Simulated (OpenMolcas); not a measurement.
**C$_{2}$H$_{2}$O$_{2}$: single-point calculation (part 1 of 2)**

The run: single-point calculation of C$_{2}$H$_{2}$O$_{2}$, SMILES O=CC=O. Method and program: B2PLYP/aug-cc-pVDZ, RKS (OpenMolcas 26.06).

The geometry comes from this level: PBE0-D4/def2-TZVP.

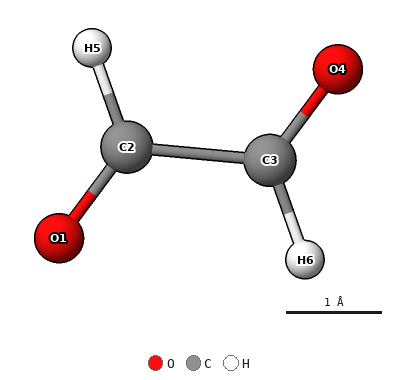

The structure (ball-and-stick view, seen on its broad side; atoms are numbered from 1 in the order of the input).

Results in brief

```json
{"quantity": "outcome", "value": "converged"}
{"quantity": "total energy", "value": "−227.660879 hartree"}
{"quantity": "SCF energy", "value": "−227.445303 hartree"}
{"quantity": "correlation energy", "value": "−0.798427 hartree"}
{"quantity": "basis functions", "value": "110"}
{"quantity": "HOMO", "value": "−9.42 eV"}
{"quantity": "LUMO", "value": "−1.58 eV"}
{"quantity": "dipole moment", "value": "0.01 debye"}
{"quantity": "hardware", "value": "1 thread of Arm Neoverse V2, 24 GiB of memory available, shared host"}
{"quantity": "wall time", "value": "31 s"}
{"quantity": "peak memory", "value": "0.65 GiB"}
```

Notes

The record of the run, not the program, notes: the program prints the second-order term unscaled; the energy takes 0.27 of it.

Input
```
&GATEWAY
  BASLIB=$CurrDir
  COORD
  6
  angstrom
  O        1.138970      -0.294510      -1.255700
  C        0.523200       0.330160      -0.440590
  C       -0.523400      -0.330110       0.440390
  O       -1.136970       0.293940       1.257630
  H        0.661710       1.415330      -0.264310
  H       -0.663500      -1.414820       0.262570
  BASIS=aug-cc-pVDZ
  GROUP=NoSym

&SEWARD
  GRIDINPUT
  Grid=UltraFine
  End of Grid

&SCF
  KSDFT=B2PLYP_SCF
  THRESHOLDS=1e-10 1e-07 1e-07 1e-05
  PRORBITALS=1 1

&MBPT2
  FROZEN=4
```

Run as:
```bash
export MOLCAS_MEM=1860
pymolcas mol.input > mol.log
```

Log
```
--- Start Module: gateway ---

                                              &GATEWAY

                       available to each process: 1.9 GB of memory, 1 thread

 Basis Set     1 Label: O.AUG-CC-PVDZ
 Basis set is read from library:.
 basistype.tbl is not found

 Basis Set     2 Label: C.AUG-CC-PVDZ
 Basis set is read from library:.
 basistype.tbl is not found

 Basis Set     3 Label: O.AUG-CC-PVDZ
 Basis set is read from library:.
 basistype.tbl is not found

 Basis Set     4 Label: H.AUG-CC-PVDZ
 Basis set is read from library:.
 basistype.tbl is not found

++    Symmetry information:
      ---------------------

                    Character Table for C1

                             E
                    a        1  x, y, xy, Rz, z, xz, Ry, yz, Rx, I
--

++    Basis set information:
      ----------------------

      Basis set label: O.AUG-CC-PVDZ.........

      Electronic valence basis set:
      ------------------
      Associated Effective Charge   8.000000 au
      Associated Actual Charge      8.000000 au
      Nuclear Model: Point charge

      Shell  nPrim  nBasis  Cartesian Spherical Contaminant
         s      10       4        X
         p       5       3        X
         d       2       2                 X

      Basis set label: C.AUG-CC-PVDZ.........

      Electronic valence basis set:
      ------------------
      Associated Effective Charge   6.000000 au
      Associated Actual Charge      6.000000 au
      Nuclear Model: Point charge

      Shell  nPrim  nBasis  Cartesian Spherical Contaminant
         s      10       4        X
         p       5       3        X
         d       2       2                 X

      Basis set label: O.AUG-CC-PVDZ.........

      Electronic valence basis set:
      ------------------
      Associated Effective Charge   8.000000 au
      Associated Actual Charge      8.000000 au
      Nuclear Model: Point charge

      Shell  nPrim  nBasis  Cartesian Spherical Contaminant
         s      10       4        X
         p       5       3        X
         d       2       2                 X

      Basis set label: H.AUG-CC-PVDZ.........

      Electronic valence basis set:
      ------------------
      Associated Effective Charge   1.000000 au
      Associated Actual Charge      1.000000 au
      Nuclear Model: Point charge

      Shell  nPrim  nBasis  Cartesian Spherical Contaminant
         s       5       3        X
         p       2       2        X
--

++    Molecular structure info:
      -------------------------

                    ************************************************
                    **** Cartesian Coordinates / bohr, angstrom ****
                    ************************************************

     Center  Label                x              y              z                     x              y              z
        1      O1               2.152341      -0.556543      -2.372929              1.138970      -0.294510      -1.255700
        2      C2               0.988705       0.623912      -0.832594              0.523200       0.330160      -0.440590
        3      C3              -0.989083      -0.623817       0.832216             -0.523400      -0.330110       0.440390
        4      O4              -2.148562       0.555466       2.376576             -1.136970       0.293940       1.257630
        5      H5               1.250451       2.674586      -0.499474              0.661710       1.415330      -0.264310
        6      H6              -1.253833      -2.673622       0.496185             -0.663500      -1.414820       0.262570

                    ***************************************
                    *    InterNuclear Distances / bohr    *
                    ***************************************

               1 O1            2 C2            3 C3            4 O4            5 H5            6 H6
    1 O1       0.000000
    2 C2       2.262776        0.000000
    3 C3       4.488433        2.870552        0.000000
    4 O4       6.503240        4.488419        2.262775        0.000000
    5 H5       3.842322        2.093978        4.203376        4.931087        0.000000
    6 H6       4.931112        4.203375        2.093970        3.842320        5.988832        0.000000

                    *******************************************
                    *    InterNuclear Distances / angstrom    *
                    *******************************************

               1 O1            2 C2            3 C3            4 O4            5 H5            6 H6
    1 O1       0.000000
    2 C2       1.197410        0.000000
    3 C3       2.375176        1.519031        0.000000
    4 O4       3.441367        2.375169        1.197409        0.000000
    5 H5       2.033269        1.108086        2.224331        2.609419        0.000000
    6 H6       2.609432        2.224330        1.108081        2.033268        3.169153        0.000000

                    **************************************
                    *    Valence Bond Angles / degree    *
                    **************************************
                          Atom centers                 Phi
                      1 O1       2 C2       3 C3       121.49
                      1 O1       2 C2       5 H5       123.70
                      3 C3       2 C2       5 H5       114.81
                      2 C2       3 C3       4 O4       121.49
                      2 C2       3 C3       6 H6       114.81
                      4 O4       3 C3       6 H6       123.70

           ***************************************************************
           *              Valence Dihedral Angles / degree               *
           ***************************************************************
                    Atom centers                       Phi1     Phi2     Theta
           1 O1       2 C2       3 C3       4 O4        121.49   121.49   179.82
           1 O1       2 C2       3 C3       6 H6        121.49   114.81    -0.15
           5 H5       2 C2       3 C3       6 H6        114.81   114.81   179.87
           4 O4       3 C3       2 C2       5 H5        121.49   114.81    -0.15
--

            Nuclear Potential Energy            102.35792974 au

--- Stop Module: gateway /rc=_RC_ALL_IS_WELL_ ---

--- Start Module: seward ---

                                              &SEWARD

                       available to each process: 1.9 GB of memory, 1 thread

               SEWARD will generate:
                  Multipole Moment integrals up to order  2
                  Kinetic Energy integrals
                  Nuclear Attraction integrals (point charge)
                  One-Electron Hamiltonian integrals
                  Velocity integrals
                  Orbital angular momentum around (  0.0009  -0.0003   0.0009 )
                  Velocity quadrupole around (  0.0009  -0.0003   0.0009 )
                  Two-Electron Repulsion integrals

                   Integrals are discarded if absolute value <: 1.00E-14
                   Integral cutoff threshold is set to       <: 1.00E-16

            Nuclear Potential Energy            102.35792974 au

      Basis set specifications :
      Symmetry species         a
      Basis functions          110

--- Stop Module: seward /rc=_RC_ALL_IS_WELL_ ---
--- Module seward spent 3 seconds ---

--- Start Module: scf ---

                                                &SCF

                       available to each process: 1.9 GB of memory, 1 thread

 ###############################################################################
 ###     Minimized-density-differences option turned off!                    ###
 ###############################################################################
++    Input section:
      --------------

      Header of the integral files:

      Cartesian coordinates in angstrom:
      -----------------------------------------------------
      No.  Label        X            Y            Z
      -----------------------------------------------------
       1   O1         1.13897000  -0.29451000  -1.25570000
       2   C2         0.52320000   0.33016000  -0.44059000
       3   C3        -0.52340000  -0.33011000   0.44039000
       4   O4        -1.13697000   0.29394000   1.25763000
       5   H5         0.66171000   1.41533000  -0.26431000
       6   H6        -0.66350000  -1.41482000   0.26257000
      -----------------------------------------------------
      Nuclear repulsion energy =  102.35792974
--

++    Orbital specifications:
      -----------------------

      Symmetry species               1
                                     a
      Frozen orbitals                0
      Occupied orbitals             15
      Secondary orbitals            95
      Deleted orbitals               0
      Total number of orbitals     110
      Number of basis functions    110
--

      Molecular charge                           0.000

      Numerical integration parameters
      --------------------------------
      Radial quadrature type:                         MHL
      Size of radial grid:                            99
      Lebedev angular grid:                           41
      Angular grid pruned with the crowding factor:  1.00E+10
                                 and fading factor:  1.00E+01
      Screening threshold for integral computation:   1.00E-11
      Radial quadrature accuracy:                     1.00E-25
      Maximum batch size:                             128
      AO values are stored on disk
      The same grid will be used for all iterations.

      DFT functional specifications
      -----------------------------
      Using Libxc version: 6.2.2
      Please cite the following reference:
      S. Lehtola, C. Steigemann, M. J.T. Oliveira, and M. A.L. Marques.,  SoftwareX 7, 1–5 (2018) doi:10.1016/j.softx.2017.11.002

      * Becke 88
        - A. D. Becke.,  Phys. Rev. A 38, 3098 (1988) doi:10.1103/PhysRevA.38.3098
      * Lee, Yang & Parr
        - C. Lee, W. Yang, and R. G. Parr.,  Phys. Rev. B 37, 785 (1988) doi:10.1103/PhysRevB.37.785
        - B. Miehlich, A. Savin, H. Stoll, and H. Preuss.,  Chem. Phys. Lett. 157, 200 (1989) doi:10.1016/0009-2614(89)87234-3

++    Optimization specifications:
      ----------------------------

      SCF Algorithm: Conventional
      D(i)-D(i-1) density differences are used
      Number of density matrices in core                 5
      Maximum number of NDDO SCF iterations            400
      Maximum number of HF SCF iterations              400
      Threshold for SCF energy change             1.00E-10
      Threshold for density matrix                1.00E-07
      Threshold for Fock matrix                   1.00E-07
      Threshold for linear dependence             1.00E-09
      Threshold at which DIIS is turned on        1.50E-01
      Maximum depth in the DIIS procedure                5
      Maximum depth in the BFGS Hessian update          30
      Threshold at which QNR/C2DIIS is turned on  7.50E-02
      Threshold for Norm(delta) (QNR/C2DIIS)      1.00E-05
      All orbitals punched on: SCFORB
--

      Input vectors read from INPORB
      Orbital file label: *Guess orbitals

++ Convergence information
                                   B2PLYP_SCF iterations: Energy and convergence statistics
```
